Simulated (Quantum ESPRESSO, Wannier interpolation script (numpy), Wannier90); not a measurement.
# Co: Hall response under strain, part 2 of 2

How sensitive is the Hall response of Co to the lattice?

Quantum ESPRESSO and Wannier90; PBE, plane waves, spinors with spin–orbit coupling; Wannier interpolation.

So far. Step 3 (Non-self-consistent run): The Davidson solver's overlap matrix lost its positive definiteness, a known stop of this solver when many empty states are asked for; the log doesn't name the cause. The step is repeated with the slower conjugate-gradient solver. Step 8 (Self-consistent run, Quantum ESPRESSO): The run ends ferromagnetic, in the typed pattern.

## Step 9: Wannier90

Level of this step: PBE plane-wave DFT on spinors with spin-orbit coupling, PseudoDojo norm-conserving fully relativistic potentials; Wannier functions (Wannier90).

Wannier90 is run for this member, with no localisation steps.

Contents of w.win:

```
num_wann = 36
num_bands = 74
exclude_bands = 1-16
dis_win_max = 69.21
dis_froz_max = 23.16
dis_num_iter = 100
dis_conv_tol = 1e-7
dis_mix_ratio = 0.8
num_iter = 0
conv_tol = 1e-6
conv_window = 4
num_print_cycles = 50
guiding_centres = true
spinors = true
spn_formatted = true
write_u_matrices = true
begin projections
f=0.333333,0.666667,0.250000:s;p;d
f=0.666667,0.333333,0.750000:s;p;d
end projections
begin unit_cell_cart
ang
 2.45621421 0.00000000 0.00000000
 -1.22810710 2.12714390 0.00000000
 0.00000000 0.00000000 3.98681750
end unit_cell_cart
begin atoms_frac
Co 0.33333333 0.66666667 0.25000000
Co 0.66666667 0.33333333 0.75000000
end atoms_frac
mp_grid = 6 6 4
begin kpoints
 0.0000000000 0.0000000000 0.0000000000
 0.0000000000 0.0000000000 0.2500000000
 0.0000000000 0.0000000000 0.5000000000
 ... (the rest of the uniform mesh)
end kpoints
```

The run is started by

```console
$ OMP_NUM_THREADS=1 mpirun -n 4 wannier90.x w > wannier90.out
```

What it wrote:

```text
[excerpt: banners, tables of k-points and intermediate centres left out]
                                    SYSTEM
                                    ------
                              Lattice Vectors (Ang)
                    a_1     2.456214   0.000000   0.000000
                    a_2    -1.228107   2.127144   0.000000
                    a_3     0.000000   0.000000   3.986817
                   Unit Cell Volume:      20.83001  (Ang^3)
                        Reciprocal-Space Vectors (Ang^-1)
                    b_1     2.558077   1.476906  -0.000000
[...]
 All done: wannier90 exiting
```

Hardware: 4 MPI ranks of AMD EPYC 7R43, shared host.

Read from the output:

* gauge-invariant spread: 19.71 Å²
* diagonal spread: 0.01612 Å²
* off-diagonal spread: 17.28 Å²
* total spread: 37.00 Å²

## Step 10: Berry-phase sums

The same sums are made on Wannier90's model.

Contents of berry.in:

```
seed = w
model = wannier90
reduce_mesh = true
fermi_energy = 20.15502
temperature = 300
threads = 4
electrons = 18
moments = 0.000 -0.000 1.720  -0.000 0.000 1.720
meshes = 36 36 24  72 72 48  108 108 72
outer_window = 10.67 69.21
frozen_window = 10.67 23.16
broadening = 0.05
plane = -0.5 -0.5 -0.0  1 0 0  0 1 0
plane_points = 61
node_window = 0.2
node_mesh = 14
```

The run is started by

```console
$ python berry.py berry.in
```

What it wrote:

```text
Wannier interpolation of Berry-phase quantities

 bands 74, functions 36, k-points 144 (6 6 4), neighbours 8
 states in the outer window: 56 to 72; frozen: 20 to 24
 subspace: Omega_I = 19.7107 A^2 [...]; least singular value of the projections 2.44e-01; [...]; share on the trial orbitals 0.9784
 total spread 37.0048 A^2
   n      centre (A)                     spread (A^2)
   1    0.0000    1.4181    0.9967     1.6974
   2    0.0000    1.4181    0.9967     1.7029
   3    0.0000    1.4181    0.9967     1.6997
   4    0.0000    1.4181    0.9967     1.7137
   5    0.0000    1.4354    0.9967     1.6449
   6    0.0000    1.4443    0.9967     1.6636
[...]
sums are averaged over 24 operations of the point group (12 with time reversal)
 Fermi level of the model for 18 electrons at 300 K: 20.1700 eV (+15 meV from the typed one)
 model ready after 21 s

 anomalous Hall conductivity at the Fermi level (S/cm)
   mesh            T = 0: yz          zx          xy    |  T: yz          zx          xy       seconds   points summed
   36   36   24          0.0         0.0      -400.4  |         0.0         0.0      -468.3      40.1     31104
   72   72   48          0.0         0.0      -442.6  |         0.0         0.0      -631.7      26.1     19152
  108  108   72          0.0         0.0      -493.6  |         0.0         0.0      -446.9      62.5     53280
 mesh 36 36 24: spin Hall z:xy x:yz y:zx     -85.1     829.1     -93.0; orbital    1607.2    1941.4    1975.0; Nernst   0.000   0.000  -0.395
 mesh 72 72 48: spin Hall z:xy x:yz y:zx     -92.2     738.1    -103.1; orbital    1634.0    1938.3    1929.1; Nernst   0.000   0.000   2.578
 mesh 108 108 72: spin Hall z:xy x:yz y:zx     -81.3     803.0    -111.6; orbital    1639.9    1937.2    1921.6; Nernst   0.000   0.000  -0.563
 largest part removed by the averaging on the shifted mesh 36 36 24 (noise of model and mesh): ahc 9, shc 26, ohc 46

 at the Fermi level, T = 300 K: states below 18.000, density of states 1.666 /eV a cell
 anomalous Nernst conductivity yz zx xy (A/(m K)):     0.000     0.000    -0.563
 plasma energies xx yy zz (eV):    6.153    6.153    6.599
 spin moment of the model (muB):    0.000    0.000    3.212
 orbital moment about the atoms (muB):   0.0000   0.0000   0.1654
 spin Hall conductivity ((hbar/e) S/cm); rows current, columns field
   x         0.0        0.0        0.0
             0.0        0.0      803.0
             0.0      111.6        0.0
   y         0.0        0.0     -803.0
             0.0        0.0        0.0
          -111.6        0.0        0.0
   z         0.0      -81.3        0.0
            81.3        0.0        0.0
             0.0        0.0        0.0
 orbital (atom-centred) Hall conductivity ((hbar/e) S/cm); rows current, columns field
   x         0.0        0.0        0.0
             0.0        0.0     1937.2
             0.0    -1921.6        0.0
   y         0.0        0.0    -1937.2
             0.0        0.0        0.0
          1921.6        0.0        0.0
   z         0.0     1639.9        0.0
         -1639.9        0.0        0.0
             0.0        0.0        0.0
[...]
curvature map on 61 x 61 points: largest |Omega| x y z (A^2)        0.0        0.0        5.5

 touching points of neighbouring bands within 0.2 eV: 30 found (11 s; the search isn't exhaustive)
    k (fractional)              lower band  E-EF (eV)  Chern number
   0.0025  -0.0127  -0.0143       20      -0.188 line or unresolved
  -0.0132   0.0011  -0.0190       20      -0.187 line or unresolved
  -0.0602  -0.0603   0.2214       20       0.083       +1
   0.0155   0.0039   0.0000       21      -0.116 line or unresolved
   0.3243   0.0000  -0.4888       18      -0.095 line or unresolved
   0.0000   0.3243  -0.4888       18      -0.096 line or unresolved
   0.0000  -0.3243  -0.4888       18      -0.096 line or unresolved
  -0.3242   0.0000  -0.4888       18      -0.096 line or unresolved
  -0.0544  -0.3543   0.4376       18       0.152 line or unresolved
  -0.3543  -0.0544   0.4376       18       0.152 line or unresolved
   0.0544  -0.4087  -0.4376       18       0.152 line or unresolved
  -0.4087   0.0544  -0.4376       18       0.152 line or unresolved
  -0.0138  -0.0062   0.0000       21      -0.116 line or unresolved
  -0.0603   0.1205   0.2214       20       0.083       +1
   0.1205  -0.0602   0.2214       20       0.083 line or unresolved
   0.4438   0.0000  -0.4930       16      -0.017 line or unresolved
   0.0000   0.4438  -0.4930       16      -0.017       +1
   0.0124  -0.0068   0.0089       20      -0.189 line or unresolved
   0.4373  -0.4681   0.5000       17       0.152 line or unresolved
  -0.4683   0.4373  -0.5000       17       0.153 line or unresolved
   0.4438  -0.4438   0.4930       16      -0.017 line or unresolved
  -0.4438   0.4438   0.4930       16      -0.017 line or unresolved
  -0.4087   0.3543  -0.4376       18       0.152 line or unresolved
   0.3543  -0.4087  -0.4376       18       0.152 line or unresolved
  -0.4345   0.0009  -0.4988       16      -0.044 line or unresolved
   0.0009  -0.4345  -0.4988       16      -0.044 line or unresolved
  -0.0544  -0.3543  -0.4376       18       0.152 line or unresolved
  -0.3543  -0.0544  -0.4376       18       0.152 line or unresolved
   0.4438  -0.4438  -0.4930       16      -0.017 line or unresolved
  -0.4438   0.4438  -0.4930       16      -0.017 line or unresolved

 done after 167 s
```

It took 2.8 min on 4 threads; peak memory 0.58 GiB; 9.5 min of CPU time.

The model could not be held against a path, so its sums are not taken as properties.

Numbers from this step:

```
least singular value of the projections : 0.2440
```

## Step 11: The other members

The remaining members follow the same steps, on meshes that follow the cell. Their meshes and the values on the three meshes of the zone sum are listed; a run whose values don't stand shows the reason.

| run | SCF mesh | Wannier mesh | finest sum | net moment (μB) | Hall value where the run is magnetic, else spin Hall, on the three meshes |
| --- | --- | --- | --- | --- | --- |
| volume strain -0.030 | 10×10×5 | 6×6×4 | 108×108×72 | 3.34 | -402, -486, -480 |
| volume strain +0.030 | 9×9×5 | 6×6×4 | 108×108×72 | 3.22 | -455, -456, -520 |
| volume strain +0.060 | 9×9×5 | 6×6×4 | 108×108×72 | 3.33 | -375, -481, -454 |

## Step 12: Side by side

| run | Hall conductivity along the spin axis (S/cm) | spin Hall conductivity ((hbar/e) S/cm) | miss along the path near the Fermi energy, r.m.s. (eV) |
| --- | --- | --- | --- |
| volume strain -0.030 | -480 | -102 | 0.0061 |
| volume strain +0.030 | -520 | -119 | 0.0066 |
| volume strain +0.060 | -454 | -145 | 0.0065 |

The runs together. The anomalous Hall conductivity by shift of the Fermi energy, zero at the neutral filling:

| shift of the Fermi energy (eV) | volume strain -0.030 (S/cm) | volume strain +0.030 (S/cm) | volume strain +0.060 (S/cm) |
| --- | --- | --- | --- |
| -1.4 | 238 | 147 | 16.8 |
| -1.2 | -1335 | -1136 | -1107 |
| -1.0 | -538 | -1412 | -1853 |
| -0.8 | -1239 | -2644 | -2380 |
| -0.6 | -1252 | -1001 | -691 |
| -0.4 | -622 | -712 | -859 |
| -0.2 | -556 | -523 | -500 |
| 0.0 | -480 | -520 | -454 |
| 0.2 | -455 | -489 | -524 |
| 0.4 | -262 | -256 | -256 |
| 0.6 | 53.5 | 102 | 63.4 |
| 0.8 | 245 | 208 | 197 |
| 1.0 | 32.7 | 435 | 632 |
| 1.2 | 993 | 1340 | 1468 |
| 1.4 | 1058 | 457 | 386 |

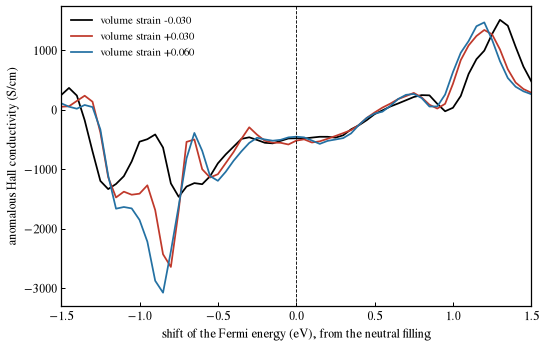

Anomalous Hall conductivity against shift of the Fermi energy.

## Step 13: Outcome

| Quantity | Value |
| --- | --- |
| Hall conductivity along the spin axis, volume strain -0.030 | -480 S/cm |
| Hall conductivity along the spin axis, volume strain +0.030 | -520 S/cm, in doubt |
| Hall conductivity along the spin axis, volume strain +0.060 | -454 S/cm |

What this shows: The Hall conductivity along the spin axis spans -520 to -454, but some of these values are in doubt, so no trend is shown. Atoms moved with the cell and were not relaxed. In doubt for volume strain -0.030: the spin Hall value (on the coarsest mesh the averaging over the point group removed a part that isn't small against it). In doubt for volume strain +0.030: the Hall value (not converged in the mesh) and the spin Hall value (on the coarsest mesh the averaging over the point group removed a part that isn't small against it). In doubt for volume strain +0.060: the spin Hall value (on the coarsest mesh the averaging over the point group removed a part that isn't small against it). The net moments of the self-consistent runs, an atom, are 1.69 μB (unstrained), 1.65 μB (volume strain -0.060), 1.67 μB (volume strain -0.030), 1.61 μB (volume strain +0.030) and 1.67 μB (volume strain +0.060). The last mesh step of the sums reaches 64 S/cm, and differences under that aren't resolved. Only the intrinsic part is computed; wherever there are carriers, scattering adds side-jump and skew parts of either sign. The typed magnetic state was kept.

[Logs and program files are shortened in this print: banners, set-up blocks, solver, clock and traceback lines can be left out without a mark of their own.]

[Logs are printed without paths, hosts, clocks, repeated set-up lines and the standing remarks that a program may print on its own settings, such as how far it seeks lower states.]

[Hosts, paths, dates, database ids (printed as entryN), source tags and the programs' standing remarks are cut or masked in the printed files.]

[Where a cell is said to come from a database of computed structures, the database is the Materials Project.]

[Lattice constants of own cells that a recipe calls measured were typed without a cited source.]

[This study's Quantum ESPRESSO runs used version 7.5.]
